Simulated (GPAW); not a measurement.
# Near-edge structure at the I K edge of Ag3SI (Pm-3m)

What does one-electron theory with a core hole give for the I K edge of Ag3SI (Pm-3m)?

Calculated with GPAW 26.7.0; X-ray absorption from dipole matrix elements to empty bands, plane-wave PAW LDA.

## (1) The starting structure

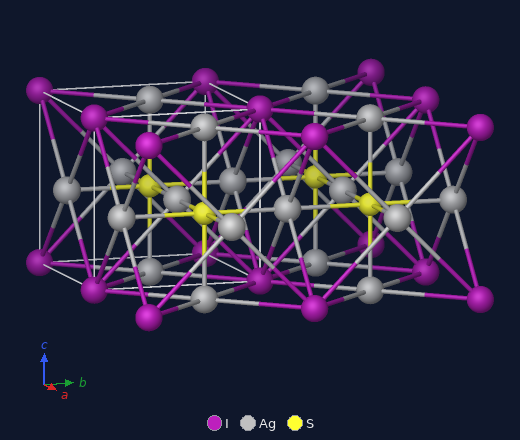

Start, viewed slightly off an axis; iodine pink, silver light grey, sulfur yellow. 2×2×1 cells are drawn. Some periodic images of atoms are drawn too.

As a file:

```cif
data_structure
_symmetry_space_group_name_H-M 'P 1'
_symmetry_Int_Tables_number 1
_cell_length_a 4.8900
_cell_length_b 4.8900
_cell_length_c 4.8900
_cell_angle_alpha 90.000
_cell_angle_beta 90.000
_cell_angle_gamma 90.000
_cell_volume 116.93
loop_
_atom_site_label
_atom_site_type_symbol
_atom_site_fract_x
_atom_site_fract_y
_atom_site_fract_z
_atom_site_occupancy
I1 I 0.00000 0.00000 0.00000 1
Ag2 Ag 0.50000 0.00000 0.50000 1
Ag3 Ag 0.00000 0.50000 0.50000 1
Ag4 Ag 0.50000 0.50000 0.00000 1
S5 S 0.50000 0.50000 0.50000 1
```

## (2) The field without a hole

The ground state comes first: it tells whether the system has a gap, which decides how the excited electron is treated.

Input file scf.py:

```python
import numpy as np
from ase import Atoms
from ase.parallel import parprint, paropen
from gpaw import GPAW, PW, FermiDirac, Mixer, MixerDif, setup_paths
from gpaw.test import gen
setup_paths.insert(0, '.')
gen('I', name='nch1s', xcname='LDA', corehole=(1, 0, 0), write_xml=True)
from gpaw.mpi import world
world.barrier()

atoms = Atoms('IAg3S',
    cell=[[4.89, 0, 0],
     [0, 4.89, 0],
     [0, 0, 4.89]],
    scaled_positions=[[0, 0, 0],
     [0.5, 0, 0.5],
     [0, 0.5, 0.5],
     [0.5, 0.5, 0],
     [0.5, 0.5, 0.5]],
    pbc=True)
atoms.calc = calc = GPAW(legacy_gpaw=True, mode=PW(430, force_complex_dtype=True), xc='LDA', setups={0: 'nch1s'},
    kpts={'size': (5, 5, 5), 'gamma': True}, occupations=FermiDirac(0.05),
    charge=0, mixer=Mixer(0.1, 5, 50), maxiter=150,
    convergence={'density': 0.0001, 'eigenstates': 1e-6}, txt='scf.txt')
energy = atoms.get_potential_energy() + calc.get_reference_energy()
ef = calc.get_fermi_level()
out = dict(energy=energy, fermi=ef, forces=atoms.get_forces().tolist())
parprint(f'all-electron energy {energy:.4f} eV, Fermi level {ef:.4f} eV')
ev = np.array([[calc.get_eigenvalues(k, s) for k in range(len(calc.get_ibz_k_points()))] for s in range(calc.get_number_of_spins())])
out['homo'], out['lumo'], out['counts'] = ev[ev < ef].max(), ev[ev > ef].min(), sorted(set((ev < ef).sum((0, 2)).tolist()))
out['filled'] = (ev[:, 0] < ef).sum(1).tolist()
import json
with paropen('out.json', 'w') as f:
    json.dump(out, f)
```

Command:

```bash
$ OMP_NUM_THREADS=1 mpirun -n 4 gpaw python scf.py
```

Numbers of over 12 decimals in the logs are rounded to 6 here.

The program printed:

```text
Input parameters:
  convergence: {density: 0.0001,
                eigenstates: 1e-06}
  kpts: {gamma: True,
         size: (5, 5, 5)}
  maxiter: 150
  mixer: {backend: pulay,
          beta: 0.1,
          method: separate,
          nmaxold: 5,
          weight: 50}
  mode: {ecut: 430.0,
         force_complex_dtype: True,
         name: pw}
  occupations: {fixmagmom: False,
                name: fermi-dirac,
                width: 0.05}
  setups: {0: nch1s}

Initialize ...

[... PAW data sets ...]

Reference energy: -637601.665929  # eV

Spin-paired calculation

[... convergence settings ...]
Symmetries present (total): 48
  [... symmetry matrices ...]

125 k-points: 5 x 5 x 5 Monkhorst-Pack grid
10 k-points in the irreducible part of the Brillouin zone
       k-points in crystal coordinates                weights
   0:     0.00000000    0.00000000    0.00000000          1/125
   1:     0.20000000    0.00000000    0.00000000          6/125
   2:     0.20000000    0.20000000    0.00000000         12/125
   3:     0.20000000    0.20000000    0.20000000          8/125
   4:     0.40000000    0.00000000    0.00000000          6/125
   5:     0.40000000    0.20000000    0.00000000         24/125
   6:     0.40000000    0.20000000    0.20000000         24/125
   7:     0.40000000    0.40000000    0.00000000         12/125
   8:     0.40000000    0.40000000    0.20000000         24/125
   9:     0.40000000    0.40000000    0.40000000          8/125

Wave functions: Plane wave expansion
  Cutoff energy: 430.000 eV
  Number of coefficients (min, max): 2349, 2393
  Pulay-stress correction: 0.000000 eV/Ang^3 (de/decut=0.000000)
  Using FFTW library
  Wavefunction extrapolation:
    Improved wavefunction reuse through dual PAW basis

Occupation numbers: Fermi-Dirac:
  width: 0.0500  # eV

Eigensolver
   Davidson(niter=2)

Densities:
  Coarse grid: 24*24*24 grid
  Fine grid: 48*48*48 grid
  Total Charge: 0.000000

Density mixing:
  Method: separate
  Backend: pulay
  Linear mixing parameter: 0.1
  old densities: 5
  Width of damping distribution: 1.1
  Damping of long wavelength oscillations: 50

[... Hamiltonian set-up ...]
Number of atoms: 5
Number of atomic orbitals: 44
Number of bands in calculation: 43
Number of valence electrons: 64
Bands to converge: occupied

... initialized

Initializing position-dependent things.

Density initialized from atomic densities
Creating initial wave functions:
  43 bands from LCAO basis set

Positions:
   0 I      0.000000    0.000000    0.000000    ( 0.0000,  0.0000,  0.0000)
   1 Ag     2.445000    0.000000    2.445000    ( 0.0000,  0.0000,  0.0000)
   2 Ag     0.000000    2.445000    2.445000    ( 0.0000,  0.0000,  0.0000)
   3 Ag     2.445000    2.445000    0.000000    ( 0.0000,  0.0000,  0.0000)
   4 S      2.445000    2.445000    2.445000    ( 0.0000,  0.0000,  0.0000)

Unit cell:
           periodic     x           y           z      points  spacing
  1. axis:    yes    4.890000    0.000000    0.000000    24     0.2037
  2. axis:    yes    0.000000    4.890000    0.000000    24     0.2037
  3. axis:    yes    0.000000    0.000000    4.890000    24     0.2037

  Lengths:   4.890000   4.890000   4.890000
  Angles:   90.000000  90.000000  90.000000

Effective grid spacing dv^(1/3) = 0.2038

iter:   1   -18.710350
iter:   2   -18.417960   -1.85  -1.62
iter:   3   -18.064579   -2.03  -1.71
iter:   4   -18.077660   -3.61  -1.93
iter:   5   -18.043109   -3.40  -1.95
iter:   6   -18.041117   -4.57  -2.76
iter:   7   -18.036208c  -3.96  -2.80
iter:   8   -18.036120c  -5.65  -3.15
iter:   9   -18.036101c  -6.09c -3.57
iter:  10   -18.036092c  -6.94c -3.82
iter:  11   -18.036093c  -6.90c -3.96
iter:  12   -18.036092c  -7.45c -4.58c

Converged after 12 iterations.

Dipole moment: (-0.000000, -0.000000, -0.000000) |e|*Ang

Energy contributions relative to reference atoms: (reference = -637601.665929)

Kinetic:        +11.794295
Potential:      -12.971810
External:        +0.000000
XC:             -17.071558
Entropy (-ST):   -0.000035
Local:           +0.213000
SIC:             +0.000000
--------------------------
Free energy:    -18.036110
Extrapolated:   -18.036092

Showing only first 2 kpts
 Kpt  Band  Eigenvalues  Occupancy
  0    30      3.34568    2.00000
  0    31      3.34568    2.00000
  0    32      5.62275    0.00515
  0    33      6.89296    0.00000

  1    30      3.52918    2.00000
  1    31      3.52918    2.00000
  1    32      6.57081    0.00000
  1    33      7.02415    0.00000

Fermi level: 5.32480

Gap: 0.733 eV
Transition (v -> c):
  (s=0, k=7, n=31, [0.40, 0.40, 0.00]) -> (s=0, k=0, n=32, [0.00, 0.00, 0.00])
Direct/indirect transitions are different
Direct gap: 1.227 eV
Transition at: (s=0, k=7, n=31, [0.40, 0.40, 0.00])

Forces in eV/Ang:
  0 I     0.00000    0.00000    0.00000
  1 Ag    0.00000    0.00000    0.00000
  2 Ag    0.00000    0.00000    0.00000
  3 Ag    0.00000    0.00000    0.00000
  4 S     0.00000    0.00000    0.00000
Scalar-relativistic atomic LDA calculation for I (Iodine, Z=53)
Core hole in 1s state (1s occupation: 2.0)
750 radial gridpoints.
|------------------------------------------------|
|------------------------------------------------|
[... the atom generator's iteration count ...]

Energy contributions:
-------------------------
Kinetic:    +7449.955612
XC:          -175.139014
Potential: -14381.528657
-------------------------
Total:      -7106.712060

state      eigenvalue         ekin         rmax
-----------------------------------------------
1s^2.0 : -1209.139615  1543.035640        0.018
2s^2.0 :  -186.928855   323.216333        0.099
2p^6.0 :  -168.047964   304.619507        0.079
3s^2.0 :   -37.712101    93.981618        0.286
3p^6.0 :   -31.567703    87.105136        0.280
3d^10.0:   -22.279455    79.604171        0.232
4s^2.0 :    -6.613382    26.829787        0.681
4p^6.0 :    -4.680349    23.091242        0.715
4d^10.0:    -1.849952    16.785462        0.778
5s^2.0 :    -0.647743     4.526909        1.696
5p^5.0 :    -0.266097     2.796681        2.019
-----------------------------------------------
(units: Bohr and Hartree)

Generating PAW setup
Kinetic energy of the core from tauc = 7665.929858056125
Cutoffs:
rc(s)=2.200
rc(p)=2.200
rc(d)=2.200
rc(vbar)=1.980
rc(comp)=2.200
rc(nct)=2.200

Kinetic energy of the core states: 7426.918390
Charge: 0.0
Core electrons: 46.0
Valence electrons: 7.0
Pseudo-core charge: 1.967241
Shape function alpha=2.066
Pseudo-electron charge 9.858615
state    eigenvalue         norm
--------------------------------
5s(2) :    -0.647743     1.314114
*s    :     0.352257
5p(5) :    -0.266097     1.052629
*p    :     0.733903
*d    :     0.000000
--------------------------------

Diagonalizing with gridspacing h=0.050

state   all-electron     PAW
-------------------------------
5s:      -0.647743    -0.648146
5p:      -0.266097    -0.266411
*d:                    0.036048
*f:                    0.073074
-------------------------------
all-electron energy -637619.7020 eV, Fermi level 5.3248 eV
```

Wall time 8.1 s (4 MPI ranks of Intel Xeon Platinum 8375C at 2.90GHz (Ice Lake), shared host); peak memory 0.19 GiB; 32 s of CPU time.

The mesh shows a gap of 0.73 eV, so the hole is first treated in a charged cell, without the excited electron.

## (3) Spectrum without a core hole, I atom 1

This cheap baseline ignores the attraction of the hole: it shows the absorber's empty states as they are in the ground state. The data set with a hole of occupation 0 only carries the core orbital.

The absorber has 12 Ag at 3.46 Å (cuboctahedral, site symmetry m-3m).

Input file xas.py:

```python
import numpy as np
from ase import Atoms
from ase.parallel import parprint, paropen
from gpaw import GPAW, PW, FermiDirac, Mixer, MixerDif, setup_paths
from gpaw.test import gen
setup_paths.insert(0, '.')
gen('I', name='nch1s', xcname='LDA', corehole=(1, 0, 0), write_xml=True)
from gpaw.mpi import world
world.barrier()

atoms = Atoms('IAg3S',
    cell=[[4.89, 0, 0],
     [0, 4.89, 0],
     [0, 0, 4.89]],
    scaled_positions=[[0, 0, 0],
     [0.5, 0, 0.5],
     [0, 0.5, 0.5],
     [0.5, 0.5, 0],
     [0.5, 0.5, 0.5]],
    pbc=True)
atoms.calc = calc = GPAW(legacy_gpaw=True, mode=PW(430, force_complex_dtype=True), xc='LDA', setups={0: 'nch1s'},
    kpts={'size': (5, 5, 5), 'gamma': True}, occupations=FermiDirac(0.02),
    charge=0, mixer=Mixer(0.1, 5, 50), maxiter=150,
    convergence={'density': 0.0001, 'eigenstates': 1e-6}, txt='scf.txt')
energy = atoms.get_potential_energy() + calc.get_reference_energy()
ef = calc.get_fermi_level()
out = dict(energy=energy, fermi=ef, forces=atoms.get_forces().tolist())
parprint(f'all-electron energy {energy:.4f} eV, Fermi level {ef:.4f} eV')
ev = np.array([[calc.get_eigenvalues(k, s) for k in range(len(calc.get_ibz_k_points()))] for s in range(calc.get_number_of_spins())])
out['homo'], out['lumo'], out['counts'] = ev[ev < ef].max(), ev[ev > ef].min(), sorted(set((ev < ef).sum((0, 2)).tolist()))
out['filled'] = (ev[:, 0] < ef).sum(1).tolist()

from ase.units import Ha
from gpaw.xas import dipole_matrix_elements
nb = int(calc.get_number_of_electrons() / 2) + 73
top, nb = nb, nb + 8 + nb // 12
nscf = calc.fixed_density(kpts={'size': (4, 4, 4), 'gamma': True}, nbands=nb,
    convergence={'bands': top, 'eigenstates': 5e-3}, maxiter=60, txt='nscf.txt')
cell = atoms.cell.array
ops = [cell.T @ U.T @ np.linalg.inv(cell.T) for U in nscf.wfs.kd.symmetry.op_scc]
filled = [32]  # bands filled in the ground state, by spin
E = np.arange(-25, 34, 0.1)
fwhm = np.interp(E, [4, 25], [10.6, 10.6])
Y, X, zero, highest = 0, 0, 1e9, 1e9
for spin in range(nscf.get_number_of_spins()):
    wfs = nscf.wfs
    mine = wfs.bd.get_slice()  # this rank's bands
    A = dipole_matrix_elements(wfs.setups[0])
    eps = np.zeros((wfs.kd.nibzkpts, nb))
    d = np.zeros((3, A.shape[1], wfs.kd.nibzkpts, nb), complex)
    for kpt in wfs.kpt_u:
        if kpt.s == spin and 0 in kpt.P_ani:
            eps[kpt.k, mine] = kpt.eps_n * Ha
            d[:, :, kpt.k, mine] = (kpt.weight * wfs.nspins / 2) ** 0.5 * np.inner(A, kpt.P_ani[0])
    world.sum(eps)
    world.sum(d)
    T = np.einsum('amkn,bmkn->abkn', d, d.conj()).real
    T = sum(np.einsum('ai,ijkn,bj->abkn', R, T, R) for R in ops) / len(ops)
    empty = np.ones_like(eps, bool) & (np.arange(nb) >= filled[spin])
    zero, highest = min(zero, eps[empty].min()), min(highest, eps[:, top - 1].min())
    lines = [(eps, T, empty)] if spin == 0 else lines + [(eps, T, empty)]
for eps, T, empty in lines:
    f = np.einsum('aakn->akn', T).reshape(3, -1)
    x = eps.ravel() - zero
    w = np.interp(x, E, fwhm) / 2.35482
    g = np.exp(-0.5 * ((E[:, None] - x) / w) ** 2) / (w * (2 * np.pi) ** 0.5)
    Y = Y + (f * empty.ravel()) @ g.T
    X = X + (f * ~empty.ravel()) @ g.T
out.update(E=E.round(2).tolist(), xas=Y.tolist(), xes=X.tolist(), zero=zero, valid=highest - zero, nk=len(eps), nb=nb)
for i in range(0, len(E), 10):
    parprint(f'{E[i]:7.2f}', *(f'{v:10.3e}' for v in Y[:, i]))
import json
with paropen('out.json', 'w') as f:
    json.dump(out, f)
```

Command:

```bash
$ OMP_NUM_THREADS=1 mpirun -n 4 gpaw python xas.py
```

The program printed:

```text
Input parameters:
  convergence: {density: 0.0001,
                eigenstates: 1e-06}
  kpts: {gamma: True,
         size: (5, 5, 5)}
  maxiter: 150
  mixer: {backend: pulay,
          beta: 0.1,
          method: separate,
          nmaxold: 5,
          weight: 50}
  mode: {ecut: 430.0,
         force_complex_dtype: True,
         name: pw}
  occupations: {fixmagmom: False,
                name: fermi-dirac,
[...]
*p    :     0.733903
*d    :     0.000000
--------------------------------

Diagonalizing with gridspacing h=0.050

state   all-electron     PAW
-------------------------------
5s:      -0.647743    -0.648146
5p:      -0.266097    -0.266411
*d:                    0.036048
*f:                    0.073074
-------------------------------
all-electron energy -637619.7020 eV, Fermi level 5.2813 eV
[...]
32.00  1.096e-08  1.096e-08  1.096e-08
  33.00  1.091e-08  1.091e-08  1.091e-08
[key lines of the parts left out:]
Converged after 12 iterations.
Dipole moment: (-0.000000, -0.000000, -0.000000) |e|*Ang
Free energy:    -18.036105
Fermi level: 5.28129
```

The job ended after 15 s (4 MPI ranks; peak memory 0.22 GiB).

The I K spectrum, I atom 1, no core hole (energy from the lowest empty level; intensity scaled to a mean of 1 over the first 20 eV):

| E (eV) | intensity |
| --- | --- |
| -2.0 | 0.36 |
| -0.5 | 0.53 |
| 1.0 | 0.70 |
| 2.5 | 0.86 |
| 4.0 | 0.97 |
| 5.5 | 1.02 |
| 7.0 | 1.02 |
| 8.5 | 0.99 |
| 10.0 | 0.97 |
| 11.5 | 0.96 |
| 13.0 | 0.99 |
| 14.5 | 1.05 |
| 16.0 | 1.11 |
| 17.5 | 1.17 |
| 19.0 | 1.22 |
| 20.5 | 1.24 |
| 22.0 | 1.24 |
| 23.5 | 1.21 |
| 25.0 | 1.17 |
| 26.5 | 1.13 |
| 28.0 | 1.08 |
| 29.5 | 1.05 |
| 31.0 | 1.03 |

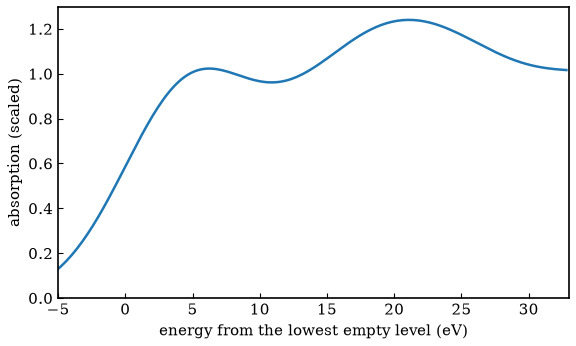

The I K edge, I atom 1, no core hole: main maxima at 6.2 and 21.0 eV.

Main maxima below 26 eV (height): 6.2 eV (1.02) and 21.0 eV (1.24). A K edge sees empty p states on the absorber.

The same matrix elements for filled bands give the I K emission of I atom 1 (ground-state approximation; energy from the lowest empty level, largest value 1):

| E (eV) | emission |
| --- | --- |
| -24.0 | 0.00 |
| -22.5 | 0.00 |
| -21.0 | 0.00 |
| -19.5 | 0.00 |
| -18.0 | 0.00 |
| -16.5 | 0.01 |
| -15.0 | 0.03 |
| -13.5 | 0.07 |
| -12.0 | 0.14 |
| -10.5 | 0.24 |
| -9.0 | 0.39 |
| -7.5 | 0.58 |
| -6.0 | 0.76 |
| -4.5 | 0.92 |
| -3.0 | 1.00 |
| -1.5 | 0.98 |
| 0.0 | 0.87 |
| 1.5 | 0.69 |
| 3.0 | 0.50 |

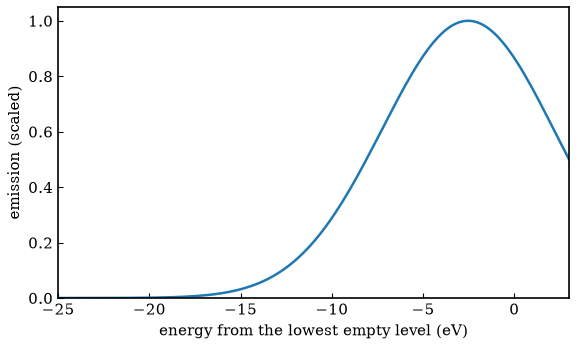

X-ray emission from the filled bands.

Emission maxima: -2.6 eV (1.00).

## (4) Supercell without a hole, the energy reference

The photon energy needs a difference of total energies, so the cell and mesh of the coming hole run are first run without a hole.

Changes to scf.py since step 2:

```diff
@@ -10,14 +10,19 @@
 
-atoms = Atoms('IAg3S',
-    cell=[[4.89, 0, 0],
-     [0, 4.89, 0],
-     [0, 0, 4.89]],
+atoms = Atoms('I2Ag6S2',
+    cell=[[4.89, 0, 4.89],
+     [0, 4.89, 4.89],
+     [-4.89, 0, 4.89]],
     scaled_positions=[[0, 0, 0],
      [0.5, 0, 0.5],
+     [0.5, 0, 0],
+     [0, 0, 0.5],
+     [0, 0.5, 0],
+     [0.5, 0.5, 0.5],
      [0, 0.5, 0.5],
      [0.5, 0.5, 0],
-     [0.5, 0.5, 0.5]],
+     [0.25, 0.5, 0.75],
+     [0.75, 0.5, 0.25]],
     pbc=True)
 atoms.calc = calc = GPAW(legacy_gpaw=True, mode=PW(430, force_complex_dtype=True), xc='LDA', setups={0: 'nch1s'},
-    kpts={'size': (5, 5, 5), 'gamma': True}, occupations=FermiDirac(0.05),
+    kpts={'size': (4, 4, 4), 'gamma': True}, occupations=FermiDirac(0.02),
     charge=0, mixer=Mixer(0.1, 5, 50), maxiter=150,
```

Command:

```bash
$ OMP_NUM_THREADS=1 mpirun -n 4 gpaw python scf.py
```

The program printed:

```text
Input parameters:
  convergence: {density: 0.0001,
                eigenstates: 1e-06}
  kpts: {gamma: True,
         size: (4, 4, 4)}
  maxiter: 150
  mixer: {backend: pulay,
          beta: 0.1,
          method: separate,
          nmaxold: 5,
          weight: 50}
  mode: {ecut: 430.0,
         force_complex_dtype: True,
         name: pw}
  occupations: {fixmagmom: False,
                name: fermi-dirac,
[...]
5s(2) :    -0.647743     1.314114
*s    :     0.352257
5p(5) :    -0.266097     1.052629
*p    :     0.733903
*d    :     0.000000
--------------------------------

Diagonalizing with gridspacing h=0.050

state   all-electron     PAW
-------------------------------
5s:      -0.647743    -0.648146
5p:      -0.266097    -0.266411
*d:                    0.036048
*f:                    0.073074
-------------------------------
all-electron energy -1275239.3986 eV, Fermi level 5.3388 eV
[key lines of the parts left out:]
Converged after 12 iterations.
Dipole moment: (-0.000000, -0.000000, -0.000000) |e|*Ang
Free energy:    -36.066725
Fermi level: 5.33882
```

The job ended after 19 s (4 MPI ranks; peak memory 0.3 GiB).

Reference energy: -1275239.399 eV with the cores included.

[end of part 1 of 2]

[Banner, clock and machine lines of the logs are left out without a mark of their own.]

[Logs are printed without paths, hosts, clocks, repeated set-up lines and the standing remarks that a program may print on its own settings, such as how far it seeks lower states.]

[Hosts, paths, dates, database ids (printed as entryN), source tags and the programs' standing remarks are cut or masked in the printed files.]

[Lists of maxima count a maximum above −3 eV only where it reaches 4 % of the highest in the window and stands out from its surroundings by 2 % of it (1.5 % where it reaches 55 %); shoulders and weaker maxima are passed over, and of the rest the first, up to two pre-edge ones and the few strongest are named.]
